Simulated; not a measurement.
# Atomic calculation for Cm

System: the neutral curium atom in the configuration [Rn] 5f7 6d1 7s2 (open shells shared over both j by 2j + 1).
Method: Dirac Kohn-Sham, LDA (Slater exchange, Perdew-Wang correlation), spin-unpolarised, spherical densities, finite nucleus (the in-house radial solver).

**The input**
```
Z 96
configuration [Rn] 5f7 6d1 7s2
relativity Dirac
functional lda,pw
spin unpolarised
j_filling average
nucleus finite rms 5.8153 fm
c 137.035999084
```

Energies in input and log are in hartree, lengths in bohr (the nuclear radius in fm).

**Log**
```
1s1/2   1   2.0000       -4713.80715104
2s1/2   1   2.0000        -895.09909402
2p1/2   1   2.0000        -865.76971757
2p3/2   1   4.0000        -691.79471998
3s1/2   1   2.0000        -229.12857935
3p1/2   1   2.0000        -215.46038359
3p3/2   1   4.0000        -174.93334750
3d3/2   1   4.0000        -153.08818351
3d5/2   1   6.0000        -145.06173153
4s1/2   1   2.0000         -59.88216324
4p1/2   1   2.0000         -53.58904339
4p3/2   1   4.0000         -42.78655372
4d3/2   1   4.0000         -32.72510666
4d5/2   1   6.0000         -30.76691198
4f5/2   1   6.0000         -17.50527414
4f7/2   1   8.0000         -16.97640355
5s1/2   1   2.0000         -13.65871191
5p1/2   1   2.0000         -11.11895639
5p3/2   1   4.0000          -8.41008876
5d3/2   1   4.0000          -4.66859023
5d5/2   1   6.0000          -4.26401593
5f5/2   1   3.0000          -0.27820117
5f7/2   1   4.0000          -0.22677850
6s1/2   1   2.0000          -2.04988037
6p1/2   1   2.0000          -1.29553092
6p3/2   1   4.0000          -0.85646454
6d3/2   1   0.4000          -0.09428632
6d5/2   1   0.6000          -0.07288394
7s1/2   1   2.0000          -0.17267332
Etot -31323.98391516901
Ekin 39226.402889005985
Encl -81654.41897396892
Eh 11606.631871750484
Exc -502.59970195656047
err 1.5070328680083078e-09
it 15
```

**Slater integrals of the outer shells (hartree)**

```csv
integral,value
"F0(6d5/2,6d5/2)",0.2790
"F2(6d5/2,6d5/2)",0.1385
"F4(6d5/2,6d5/2)",0.0891
"F0(6d5/2,6d3/2)",0.2905
"F2(6d5/2,6d3/2)",0.1444
"F4(6d5/2,6d3/2)",0.0930
"G0(6d5/2,6d3/2)",0.2884
"G2(6d5/2,6d3/2)",0.1440
"G4(6d5/2,6d3/2)",0.0929
"F0(6d5/2,7s1/2)",0.2528
"G2(6d5/2,7s1/2)",0.1073
"F0(6d5/2,5f7/2)",0.3628
"F2(6d5/2,5f7/2)",0.1032
"F4(6d5/2,5f7/2)",0.0525
"G1(6d5/2,5f7/2)",0.0598
"G3(6d5/2,5f7/2)",0.0430
"G5(6d5/2,5f7/2)",0.0318
"F0(6d3/2,6d3/2)",0.3035
"F2(6d3/2,6d3/2)",0.1521
"F4(6d3/2,6d3/2)",0.0984
```

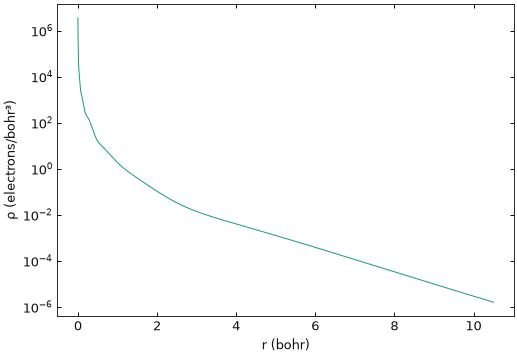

Figure 1. The electron density ρ(r) on a logarithmic scale. The density falls from 3.6×10⁶ electrons/bohr³ at the inner end (r = 0.00052 bohr) to 0.001 at r = 5.20 bohr, a common measure of the size of an atom or ion. The steps in the slope mark the shells; the radial density has its minima at 0.017, 0.070 and 0.20 bohr.

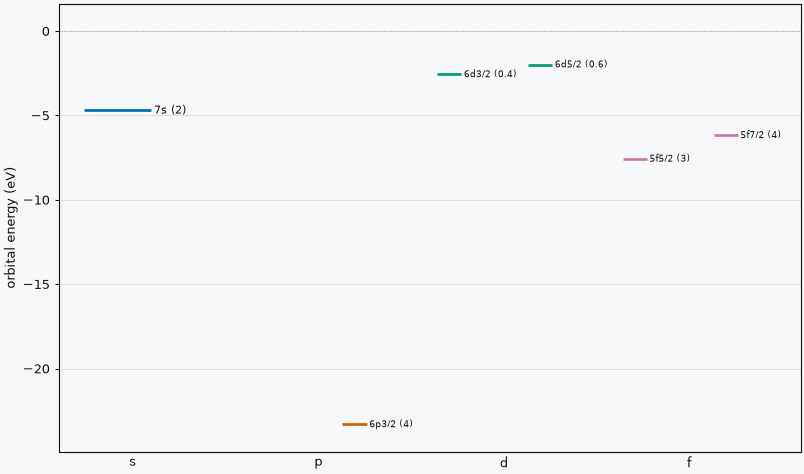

Figure 2. The outer levels are drawn by angular momentum (occupations in brackets, the lower j at the left of each column). The highest occupied level is 6d5/2 at −1.98 eV. From the top down the occupied levels run 6d5/2 (−1.98 eV), 6d3/2 (−2.57 eV), 7s (−4.70 eV), 5f7/2 (−6.17 eV), 5f5/2 (−7.57 eV), 6p3/2 (−23.3 eV). Spin-orbit splittings: 6d 0.582 eV, 5f 1.40 eV. The open 5f shell lies under a filled one.

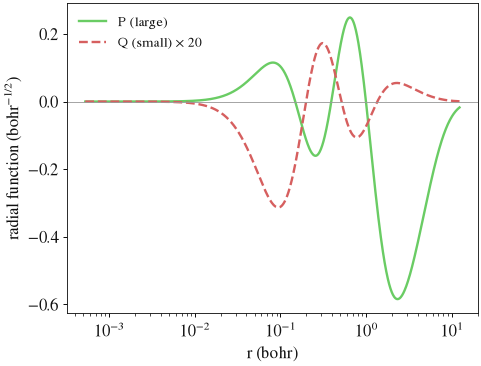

Figure 3. The large and small radial components of the 6d5/2 spinor. The spinor has κ = −3: the large component has l = 2 and 3 radial nodes (r = 0.149, 0.392 and 0.996 bohr), the small one has l = 3. The small component carries 0.0058 % of the norm; ⟨r⟩ = 3.28 bohr and the eigenvalue is −1.98 eV.

**Key numbers**

```
                       quantity                      value
                        outcome                  converged
                   total energy        −31323.9839 hartree
                 kinetic energy         39226.4029 hartree
        electron–nucleus energy        −81654.4190 hartree
                 Hartree energy         11606.6319 hartree
    exchange–correlation energy        −502.599702 hartree
radius at density 0.001 e/bohr³                  5.20 bohr
                 SCF iterations                         15
                       hardware  1 CPU thread, shared host
                      wall time                      2.3 s
```
